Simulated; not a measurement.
**GaS (P6_3/mmc): band gap by G0W0 on PBE**

How far does one-shot GW move the PBE gap of GaS (P6_3/mmc)?

Method: PBE, then G0W0 on it, plane waves, PAW.

**What was measured.**

- Gap 3.05 eV: direct gap; 77 K; bulk crystal (earlier work) (quoted in “Vapor-liquid-solid growth of highly-mismatched semiconductor nanowires with high-fidelity van der Waals layer stacking”, 2022, arxiv:2211.03366).

- Gap 2.52 eV: optical gap from photocurrent edge; photoconductivity spectroscopy; bulk crystal (thick flake, 300-350 nm, on Au electrodes) (“Growth and Liquid-Phase Exfoliation of GaSe1−xSx Crystals”, 2022, pmc:9605154).

- Gap 2.58 eV: gap from photoconductivity onset (indirect); photoconductivity spectroscopy; 300 K; bulk crystal (layered crystal grown by chemical vapour transport with I2) (“Photoelectric Properties of GaS1−xSex (0 ≤ x ≤ 1) Layered Crystals”, 2024, pmc:11054839).

**1. Starting point**

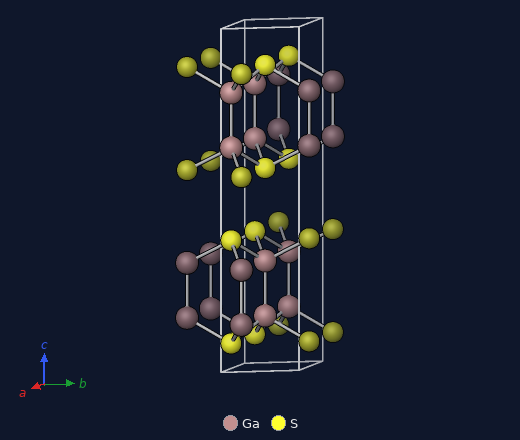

The starting structure, seen slightly off an axis (gallium pink, sulfur yellow). 2×1×1 cells are drawn. Some periodic images of atoms are drawn too.

The cell and positions come from the Crystallography Open Database and are kept as given unless a step says otherwise. The default PAW set here is soft_2. Its files were made with PBE.

**2. The PBE band structure**

Levels along a band path and on the mesh show where this functional puts the band edges.

This step: DFT, PBE, plane waves, PAW.

input.yaml reads:

```yaml
crystal:
  lattice:
    - [3.585, 0.0, 0.0]
    - [-1.7925, 3.1047010726, 0.0]
    - [0.0, 0.0, 15.5]
  atoms:
    - { symbol: Ga, position: [0.3333333333, 0.6666666667, 0.17] }
    - { symbol: Ga, position: [0.6666666667, 0.3333333333, 0.67] }
    - { symbol: Ga, position: [0.3333333333, 0.6666666667, 0.33] }
    - { symbol: Ga, position: [0.6666666667, 0.3333333333, 0.83] }
    - { symbol: S, position: [0.3333333333, 0.6666666667, 0.6] }
    - { symbol: S, position: [0.6666666667, 0.3333333333, 0.1] }
    - { symbol: S, position: [0.3333333333, 0.6666666667, 0.9] }
    - { symbol: S, position: [0.6666666667, 0.3333333333, 0.4] }
kpoints:
  mp_grid: { grid: [12, 12, 2] }
  band_path:
    path:
      - [[0.0, 0.0, 0.0], [0.5, 0.0, 0.0], [0.33333333, 0.33333333, 0.0], [0.0, 0.0, 0.0], [0.0, 0.0, 0.5], [0.5, 0.0, 0.5], [0.33333333, 0.33333333, 0.5], [0.0, 0.0, 0.5]]
      - [[0.5, 0.0, 0.5], [0.5, 0.0, 0.0]]
      - [[0.33333333, 0.33333333, 0.5], [0.33333333, 0.33333333, 0.0]]
    npoints: 10
hamiltonian:
  xc: pbe
scf:
  occupations: { method: fermi_dirac, width: 0.02 }
  n_extra_bands: 6
output:
  eigenvalues: true
  write_density: true
  write_potential: true
  elf: true
  volumetric_format: npy
```

Command:

```sh
> dft run input.yaml --threads 3 --pin off --max-ram 64512MiB --backend cuda --events-out ev --progress --plain --runs-dir out --devices 1 --max-vram 24GiB  # rebuilt from the run's record
```

Numbers of over 12 decimals in the logs are rounded to 6 here.

Log:

```text
scf.n_extra_bands = 6 over 38 filled bands (N_el = 76.0): the run solves 44 bands
GPUs: using 1 of 1 available (devices: 1).
Engine: dft, x86_64-unknown-linux-gnu
Pseudopotentials: kind: paw
Pseudopotential: Ga, paw, valence charge 13, recommended cutoff 420 eV (normal), Ga.paw
Pseudopotential: S, paw, valence charge 6, recommended cutoff 420 eV (normal), S.paw
Functional definition: PBE
  parameter kappa = 0.804
  parameter beta = 0.066725
  exchange = pbe_x(kappa = kappa, mu = beta*pi^2/3)
  correlation = pbe_c(beta = beta)
device memory: the entry about to start is reckoned to put 4.4 GiB on a device that reports 67.5 GiB free (of which the cap on the GPU budget leaves the run 24.0 GiB)
GPU FFT provider: cuFFT
GPU libraries: cuBLAS 13.8.2, cuFFT 12.4.0, cuSOLVER 12.3.4
Crystal: 8 atoms, lattice volume = 172.520 Å³
Basis set: ecut = 420 eV, 3333 PW (Γ)
Bands: 44, of which v1, the nominal top of the filled ones, is band 38 counted from 1 (37 counted from 0)
Symmetry: 24 space group operations
Space group: P63/mmc (ITA 194), of the structure as read, at distance tolerance 5.6e-5 Å
k-points: 38 of 288
Non-local potential: Ga, projectors of the file, l = 0: 2, l = 1: 2, l = 2: 3, l = 3: 1
Non-local potential: S, projectors of the file, l = 0: 2, l = 1: 2, l = 2: 2
PAW form: soft (Blöchl's): semilocal exchange-correlation on the pseudo side does not see the compensation charge
PAW one-centre angular grid: Ga, 590 points (default); XC on 64 Gauss nodes
PAW one-centre angular grid: S, 110 points (default); XC on 64 Gauss nodes
Initial density: superposition of atomic densities (neutral atoms: chi_scale 0, normalization atom), corrected by the library's trained network
Initial wavefunctions: pseudopotential atomic-orbital guess
GPU buffer pool allocated for 62208 grid points (all kernels)
GPU transforms: local potential and band sums: pruned to the plane-wave sphere, on 24×24×108
Functional: x = pbe(κ = 0.804, μ = 0.219515), c = pbe(β = 0.066725)
SCF iter   1: F=—  HF=-18745.469168 eV  |F-HF|=—  |Δ(HF+E_count)|=         —  Δρ=1.32e-3  dr2=2.67e-3  ethr=1.77e-3  ⟨swp⟩=6.9  Hψ=6447  notcnv=0
preconditioner: auto → Resta (q_TF=auto, 2.380 Å⁻¹)  ε∞=4.2  [insulator: Δε(μ)=1.568 eV  Ē_g=13.736 eV  σ=0.020 eV  W_gap=1.00  n_scr=52 (ndim 8)  ℏωp=24.6 eV  f_vac=0.035  D(μ)=0.00/eV (n_scr^D=0)  ε∞_Penn≈4.2]
SCF iter   2: F=—  HF=-18745.469242 eV  |F-HF|=—  |Δ(HF+E_count)|=   7.43e-5  Δρ=6.82e-4  dr2=5.91e-4  ethr=3.51e-6  ⟨swp⟩=2.0  Hψ=3539  notcnv=0  defer=58
SCF iter   3: F=—  HF=-18745.469699 eV  |F-HF|=—  |Δ(HF+E_count)|=   4.57e-4  Δρ=2.07e-4  dr2=5.29e-5  ethr=7.77e-7  ⟨swp⟩=2.0  Hψ=3034  notcnv=0  defer=58
SCF iter   4: F=—  HF=-18745.469818 eV  |F-HF|=—  |Δ(HF+E_count)|=   1.19e-4  Δρ=7.80e-5  dr2=8.35e-6  ethr=6.96e-8  ⟨swp⟩=2.0  Hψ=3040  notcnv=0  defer=58
SCF iter   5: F=—  HF=-18745.469824 eV  |F-HF|=—  |Δ(HF+E_count)|=   6.12e-6  Δρ=2.76e-5  dr2=1.52e-6  ethr=1.10e-8  ⟨swp⟩=2.0  Hψ=3028  notcnv=0  defer=58
SCF iter   6: F=—  HF=-18745.469827 eV  |F-HF|=—  |Δ(HF+E_count)|=   2.20e-6  Δρ=6.72e-6  dr2=1.07e-7  ethr=2.00e-9  ⟨swp⟩=2.0  Hψ=2228  notcnv=0  defer=58
SCF iter   7: F=-18745.469827 eV  HF=-18745.469827 eV  |F-HF|=1.24e-10  |Δ(HF+E_count)|=   1.74e-7  Δρ=1.30e-6  dr2=5.82e-9  ethr=1.32e-10  ⟨swp⟩=6.7  Hψ=4457  notcnv=0
SCF 1 converged in 7 iterations: F = -18745.469827 eV  dr2 = 5.82e-9
  greatest PAW one-centre occupation: 0.995 electrons in one spin orbital (limit 2), on the Ga atom at site 2 (counted from 0), in its partial waves of l = 2
device memory: the entry about to start is reckoned to put 7.5 GiB on a device that reports 67.7 GiB free (of which the cap on the GPU budget leaves the run 24.0 GiB)
NSCF: frozen V_eff on 93 k-points, pencils in batches of 32, up to order 196
SCF converged after 7 iterations
Free energy (F): -18745.469827 eV
Harris-Foulkes:  -18745.469827 eV  (|F-HF|=1.24e-10)
Internal energy: -18745.469827 eV  (E = F + TS)
E sigma→0 (E₀):  -18745.469827 eV
Fermi energy:    7.129680 eV
--- Per-component energies (eV) ---
  E_band       = -315.459799
  E_kinetic    = 888.849785
  E_local      = -9991.921966  (includes V_loc(G=0)·N_el)
  E_nonlocal   = 1815.485115
  E_hartree    = 4610.383578
  E_xc         = -663.661024
  E_vxc        = -580.184448  (∫ρ·V_xc dr)
  E_paw        = -10358.832091  (= ΣΔE_a)
  E_vpaw       = -1668.452893  (= ΣTr[D̂ρ^β])
  E_aug_tail   = -0.000440  (compensation charges beyond the density's cutoff)
  E_ewald      = -5045.772784
  E_smearing   = -0.000000  (= −TS)
  E_closure    = -0.000000  (closes the sum)
  Σ components = -18745.469827   (vs F -18745.469827, Δ=0.00e0)
--- Band table (eV; the first three rows and the last of 38) ---
  k-point 0: bands = [... 34 lower, 4.9008, 4.9241, 4.9241, 6.3503, 7.9944, 8.6933, 9.1905, 9.3995, ... 2 higher]
  k-point 1: bands = [... 34 lower, 4.8940, 4.8940, 5.6242, 5.6242, 8.4349, 8.4349, 9.2769, 9.2769, ... 2 higher]
  k-point 2: bands = [... 34 lower, 4.7234, 4.8291, 5.1342, 6.3063, 8.4434, 9.0118, 9.5716, 9.7765, ... 2 higher]
  k-point 37: bands = [... 34 lower, 3.8017, 3.8017, 4.5159, 4.5159, 8.3510, 8.3510, 9.4104, 9.4104, ... 2 higher]
```

Elapsed: 7.8 s, on 1 × NVIDIA H100 80GB HBM3 (shared by 3 runs) with 3 threads of AMD EPYC 7R13 (Zen 3), shared host; peak memory 1.1 GiB; 11 s of CPU time.

This step gave:

```
filled bands         : 38
gap                  : 1.577 eV
valence top at       : Γ
conduction bottom at : M
least direct gap     : 1.644 eV
```

Over mesh and path the gap is 1.577 eV, from k = Γ to k = (0.500, 0.000, 0.000). The least direct gap found is 1.644 eV, at k = Γ.

Electronic bands along the path, in eV, zero at the top of the highest nominally filled band:

```
    point  band 35  band 36  band 37  band 38  band 39  band 40  band 41  band 42
        Γ    -1.45    -1.43    -1.43     0.00     1.64     2.34     2.84     3.05
        M    -2.58    -2.37    -2.19    -1.64     1.58     1.68     2.06     2.36
        K    -2.37    -2.37    -1.95    -1.95     1.77     2.30     3.17     3.17
        Γ    -1.45    -1.43    -1.43     0.00     1.64     2.34     2.84     3.05
        A    -1.46    -1.46    -0.73    -0.73     2.08     2.08     2.93     2.93
        L    -2.58    -2.58    -1.91    -1.91     1.78     1.78     2.04     2.04
        H    -2.55    -2.55    -1.83    -1.83     2.00     2.00     3.06     3.06
        A    -1.46    -1.46    -0.73    -0.73     2.08     2.08     2.93     2.93
jump to L    -2.58    -2.58    -1.91    -1.91     1.78     1.78     2.04     2.04
        M    -2.58    -2.37    -2.19    -1.64     1.58     1.68     2.06     2.36
jump to H    -2.55    -2.55    -1.83    -1.83     2.00     2.00     3.06     3.06
        K    -2.37    -2.37    -1.95    -1.95     1.77     2.30     3.17     3.17
```

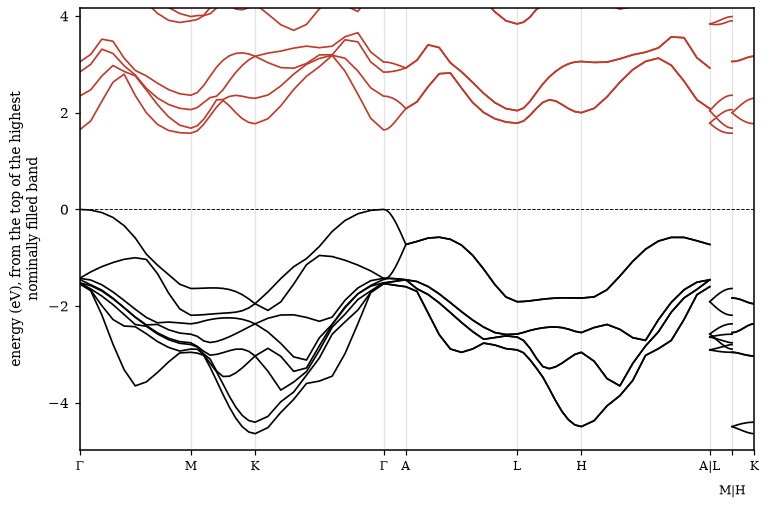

Electronic bands along the path; lines of filled and empty bands in two colours.

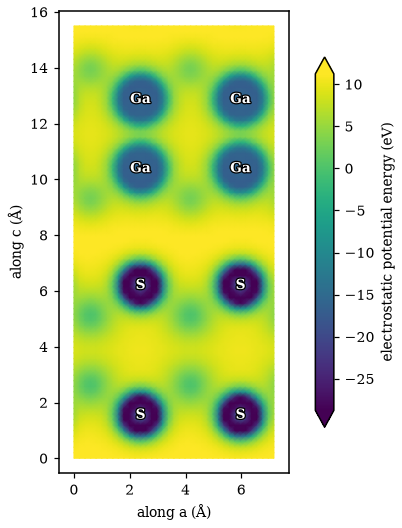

Electrostatic potential energy in the ac plane at fractional y = 0.333, with atoms of Ga and S within 0.2 Å of it. With pseudopotentials it is smooth inside the atoms' cores, unlike the true potential.

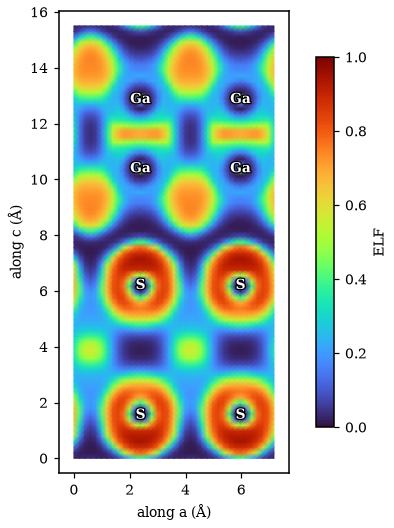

ELF in the ac plane at fractional y = 0.333, with atoms of Ga and S within 0.2 Å of it. It is the smooth field of the valence electrons, not physical close to the nuclei.

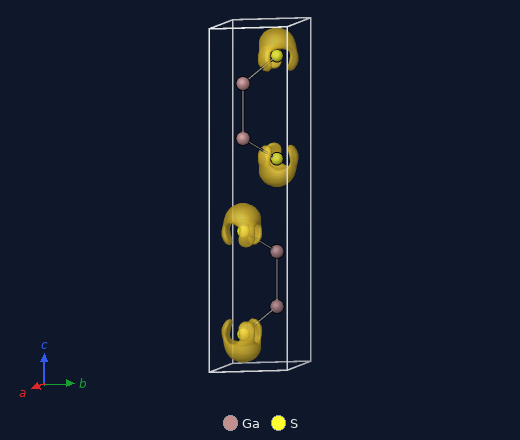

Surface of ELF = 0.85.

**3. The quasiparticle correction**

G0W0 replaces the xc potential by a self-energy built once from the orbitals of the start. Levels are corrected in the window of bands that the input names, at points of the mesh.

This step: G0W0 on PBE, plane waves, PAW.

input.yaml, the sections that differ from step 2:

```yaml
kpoints:
  mp_grid: { grid: [6, 6, 2] }
scf:
  occupations: { method: fixed }
gw:
  n_empty_bands: 1278
  ecut_chi: 220.0
  qp_bands: [v2, c2]
  qp_kpoints: band_edges
  screening: { model: contour_deformation }
# crystal, hamiltonian: as in step 2
# output: removed
```

Log:

```text
GPUs: using 1 of 1 available (devices: 1).
[...]
GPU FFT provider: cuFFT
GPU libraries: cuBLAS 13.8.2, cuFFT 12.4.0, cuSOLVER 12.3.4
Crystal: 8 atoms, lattice volume = 172.520 Å³
Basis set: ecut = 420 eV, 3333 PW (Γ)
Bands: 46, of which v1, the nominal top of the filled ones, is band 38 counted from 1 (37 counted from 0)
Symmetry: 24 space group operations
[...]
k-points: 14 of 72
[...]
GPU buffer pool allocated for 62208 grid points (all kernels)
[...]
SCF iter   1: F=—  HF=-18745.454838 eV  |F-HF|=—  |Δ(HF+E_count)|=         —  Δρ=1.20e-3  dr2=2.10e-3  ethr=1.77e-3  ⟨swp⟩=4.6  Hψ=2102  notcnv=0  defer=70
[...]
SCF iter   6: F=-18745.455248 eV  HF=-18745.455248 eV  |F-HF|=1.19e-7  |Δ(HF+E_count)|=   1.83e-6  Δρ=6.23e-6  dr2=8.73e-8  ethr=1.32e-10  ⟨swp⟩=7.9  Hψ=2454  notcnv=0
SCF 1 converged in 6 iterations: F = -18745.455248 eV  dr2 = 8.73e-8
[...]
NSCF: frozen V_eff on 14 k-points
the band table was solved once the SCF had ended and its energy, with any forces and stress, was formed, with the checks that follow a solve (2394 applications of the Hamiltonian). They found nothing against the state; the energy, forces and stress were not computed again (output.eigenvalues in the input reference)
[...]
G₀W₀ screening: q 1/14
[... further progress lines ...]
SCF converged after 6 iterations
Free energy (F): -18745.455248 eV
[...]
Internal energy: -18745.455248 eV  (E = F + TS)
E sigma→0 (E₀):  -18745.455248 eV
Fermi energy:    6.352174 eV
[...]
--- Band table (eV; the first three rows and the last of 14) ---
  k-point 0: bands = [... 34 lower, 4.9021, 4.9269, 4.9269, 6.3522, 7.9957, 8.6947, 9.1915, 9.4005, ... 4 higher]
  k-point 1: bands = [... 34 lower, 4.8968, 4.8968, 5.6258, 5.6258, 8.4362, 8.4362, 9.2779, 9.2779, ... 4 higher]
  k-point 2: bands = [... 34 lower, 4.4525, 4.5880, 5.2769, 6.1373, 9.0819, 9.3544, 9.4471, 9.7249, ... 4 higher]
  k-point 13: bands = [... 34 lower, 3.8033, 3.8033, 4.5171, 4.5171, 8.3517, 8.3517, 9.4114, 9.4114, ... 4 higher]
--- G₀W₀: contour deformation, 7 samples at zero and on the imaginary axis and 1 off it, 72 q-points, 1278 empty bands' worth ---
  eigenvalues of the whole cell's RPA ε∞ on this k-mesh (on a slab, of 1 + 4πα/V) = 5.3287, 6.8146, 6.8146; static W/v taken at q = 0 is 0.150645
  gw.qp_kpoints: band_edges: 11 of 14 stored k-points solved, in 1 pass; an edge of the gap read off the rows below is read off those points alone
    valence top: of the k-points left out ik 9 came nearest to being solved in a further pass, in band 38 (counted from 1, as in the quasiparticle table): it holds the edge there only if its correction is more favourable than any solved in that band by at least 0.824 eV; those differ by 0.114 eV
    conduction bottom: of the k-points left out ik 10 came nearest to being solved in a further pass, in band 39 (counted from 1, as in the quasiparticle table): it holds the edge there only if its correction is more favourable than any solved in that band by at least 0.721 eV; those differ by 0.244 eV
    ik  band        ε_KS         Σx   Σc(E_QP)       V_xc       Z   E_QP_lin       E_QP  E_QP is
     0    37      4.9269   -19.2720     1.8048   -16.6147  0.7565     4.0641     4.0744  root
     0    38      6.3522   -17.5461     1.1909   -15.5215  0.7639     5.5109     5.5185  root
     0    39      7.9957   -10.4477    -4.1228   -14.7564  0.7888     8.1818     8.1815  root
     0    40      8.6947   -10.5467    -4.2913   -15.0891  0.7793     8.9464     8.9457  root
     1    37      5.6258   -16.7470     1.2631   -14.6354  0.7627     4.7671     4.7773  root
     1    38      5.6258   -16.7470     1.2631   -14.6354  0.7627     4.7671     4.7773  root
     1    39      8.4362   -10.8221    -4.1219   -15.1455  0.7818     8.6382     8.6378  root
     1    40      8.4362   -10.8221    -4.1219   -15.1455  0.7818     8.6382     8.6378  root
     2    37      5.2769   -16.4010     1.4968   -13.9937  0.7621     4.3532     4.3664  root
     2    38      6.1373   -17.4548     1.2712   -15.3321  0.7635     5.2772     5.2857  root
     2    39      9.0819   -10.7743    -4.3477   -15.3865  0.7761     9.3472     9.3464  root
     2    40      9.3544   -10.7222    -4.4697   -15.4991  0.7710     9.6630     9.6617  root
     3    37      5.7691   -17.1035     1.3701   -14.8602  0.7627     4.8858     4.8960  root
     3    38      5.7691   -17.1035     1.3701   -14.8602  0.7627     4.8858     4.8960  root
     3    39      9.2041   -10.5616    -4.3761   -15.2105  0.7751     9.4778     9.4769  root
     3    40      9.2041   -10.5616    -4.3761   -15.2105  0.7751     9.4778     9.4769  root
     4    37      5.1575   -16.5467     1.4557   -14.1979  0.7612     4.2520     4.2644  root
     4    38      5.2506   -16.7326     1.4339   -14.3899  0.7631     4.3298     4.3418  root
     4    39      8.1754    -7.4846    -3.8354   -11.4029  0.7963     8.2583     8.2582  root
     4    40      8.6183    -9.5794    -4.1685   -13.9890  0.7847     8.8600     8.8594  root
     5    37      5.2174   -16.6917     1.4501   -14.3433  0.7618     4.3070     4.3192  root
     5    38      5.2174   -16.6917     1.4501   -14.3433  0.7618     4.3070     4.3192  root
     5    39      8.4153    -7.8626    -3.8954   -11.8637  0.7924     8.5211     8.5210  root
     5    40      8.4153    -7.8626    -3.8954   -11.8637  0.7924     8.5211     8.5210  root
     6    37      4.1610   -15.6155     1.6774   -13.0073  0.7561     3.2132     3.2303  root
     6    38      4.7147   -16.2099     1.4776   -13.8105  0.7628     3.7799     3.7929  root
     6    39      7.9280    -8.0888    -3.6509   -11.7885  0.7940     7.9768     7.9768  root
     6    40      8.0324    -9.2428    -3.9969   -13.4344  0.7911     8.2275     8.2272  root
     7    37      4.4414   -15.9782     1.5660   -13.4869  0.7599     3.5013     3.5162  root
     7    38      4.4414   -15.9782     1.5660   -13.4869  0.7599     3.5013     3.5162  root
     7    39      8.1355    -8.2865    -3.7480   -12.1132  0.7917     8.2142     8.2141  root
     7    40      8.1355    -8.2865    -3.7480   -12.1132  0.7917     8.2142     8.2141  root
     8    37      5.3987   -16.6888     1.4137   -14.3687  0.7640     4.4807     4.4924  root
     8    38      5.5839   -17.0915     1.4152   -14.7959  0.7617     4.6926     4.7035  root
     8    39      9.3033    -8.0452    -4.0602   -12.2463  0.7841     9.4444     9.4441  root
     8    40      9.4750   -10.6511    -4.4757   -15.4547  0.7701     9.8044     9.8030  root
    12    37      4.3999   -16.0174     1.4830   -13.5868  0.7648     3.4377     3.4523  root
    12    38      4.3999   -16.0174     1.4830   -13.5868  0.7648     3.4377     3.4523  root
    12    39      8.1238    -6.9463    -3.5920   -10.5675  0.7952     8.1530     8.1530  root
    12    40      8.6495    -7.6855    -3.7393   -11.4920  0.7869     8.7168     8.7167  root
    13    37      4.5171   -16.6499     1.6206   -14.0947  0.7597     3.5682     3.5826  root
    13    38      4.5171   -16.6499     1.6206   -14.0947  0.7597     3.5682     3.5826  root
    13    39      8.3517    -7.2154    -3.6547   -10.9147  0.7921     8.3962     8.3962  root
    13    40      8.3517    -7.2154    -3.6547   -10.9147  0.7921     8.3962     8.3962  root
```

The job ended after 85 s (1 × NVIDIA H100 80GB HBM3 (shared by 3 runs) with 3 threads; peak memory 5.7 GiB).

This step gave:

- bands summed: 1316
- RPA ε∞ on this mesh (eigenvalues): 5.329, 6.815, 6.815
- plane waves in the screening matrix: 1327
- q-points in the mesh: 72
- G0W0 gap over the corrected points: 2.458 eV
- k of the valence top: 0, 0, 0
- k of the conduction bottom: 0, -0.5, 0
- starting gap on the mesh: 1.576 eV
- Z at the valence top: 0.7639
- Z at the conduction bottom: 0.7940
- least direct G0W0 gap over the corrected points: 2.663 eV

Over 11 of 14 irreducible mesh points the G0W0 gap is 2.458 eV, from k = Γ to k = (0.000, -0.500, 0.000). The PBE gap of this run on the mesh is 1.576 eV. The two states that bound the G0W0 gap lie that far apart at the start, so the correction of the gap is 2.458 − 1.576 = +0.882 eV. The start of this run differs from the step before in mesh (12×12×2 and 6×6×2).

Labels follow the order of the start: v1 is the top filled band, c1 the lowest empty one; levels that stay degenerate share a row, the window can cut a multiplet, doubted levels are not marked in this list, bands outside the window were not corrected, and the list may be a part of the corrected levels. Levels before and after the correction, in eV, zero at the valence-band top of each column:

```csv
,conduction bottom,valence top
Kohn-Sham,1.58,0.00
G0W0,2.46,0.00
```

|  | level | occupation | energy (eV) |
| --- | --- | --- | --- |
| Kohn-Sham | Γ v2 | 2 | -1.425 |
| Kohn-Sham | Γ v1 | 2 | 0.000 |
| Kohn-Sham | Γ c1 | 0 | 1.643 |
| Kohn-Sham | Γ c2 | 0 | 2.342 |
| Kohn-Sham | (0 -0.5 0) v2 | 2 | -2.191 |
| Kohn-Sham | (0 -0.5 0) v1 | 2 | -1.637 |
| Kohn-Sham | (0 -0.5 0) c1 | 0 | 1.576 |
| Kohn-Sham | (0 -0.5 0) c2 | 0 | 1.680 |
| G0W0 | Γ v2 | 2 | -1.444 |
| G0W0 | Γ v1 | 2 | 0.000 |
| G0W0 | Γ c1 | 0 | 2.663 |
| G0W0 | Γ c2 | 0 | 3.427 |
| G0W0 | (0 -0.5 0) v2 | 2 | -2.288 |
| G0W0 | (0 -0.5 0) v1 | 2 | -1.726 |
| G0W0 | (0 -0.5 0) c1 | 0 | 2.458 |
| G0W0 | (0 -0.5 0) c2 | 0 | 2.709 |

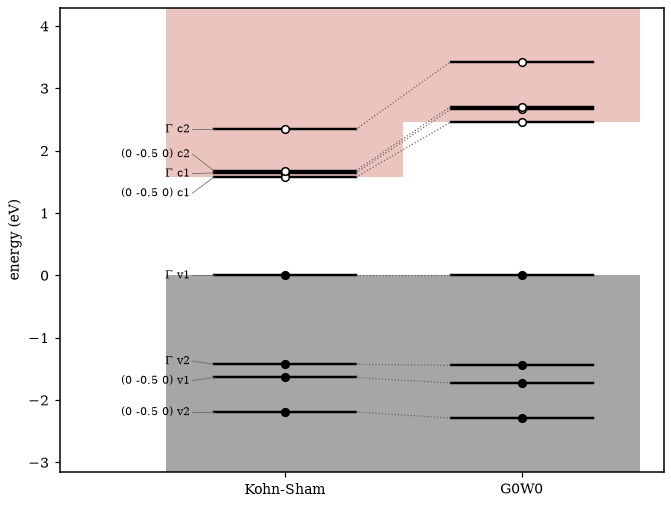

Levels before and after the correction. Shaded: valence and conduction bands. Filled marks are occupied levels, open marks empty ones.

The parts of the quasiparticle energy for the two states that bound the G0W0 gap, in eV on the run's own scale (QP = start + Σx + Σc − Vxc, with Σc at the quasiparticle energy):

```
             edge                       k  band  start       Σx      Σc      Vxc      Z     QP
      valence top                       Γ    38  6.352  −17.546   1.191  −15.521  0.764  5.519
conduction bottom  (0.000, -0.500, 0.000)    39  7.928   −8.089  −3.651  −11.789  0.794  7.977
```

(Part 1 of 2 ends here.)

[Paths, hosts, dates, memory and timing lines, banners, echoed tables and standing remarks are left out of the program output.]

[Logs are printed without paths, hosts, clocks, repeated set-up lines and the standing remarks that a program may print on its own settings, such as how far it seeks lower states.]

[Runs of the session that timed out or met a known fault of the program may be left out.]

[Cells called generated may have been cut or substituted from an entry of the Crystallography Open Database or the Materials Project.]

[Hosts, paths, dates, database ids (printed as entryN), source tags and the programs' standing remarks are cut or masked in the printed files.]

[Where an RPA ε∞ is given, it is that of the G0W0 mesh and is not shown converged in it. Names of k-points follow the symmetry that the program found, which can be lower than the space group named. Band edges on a path are those of the sampled points; other points can move an edge, and change direct to indirect where valleys lie close.]

[Hybrid gaps are those of their k-mesh and are not shown converged in it.]
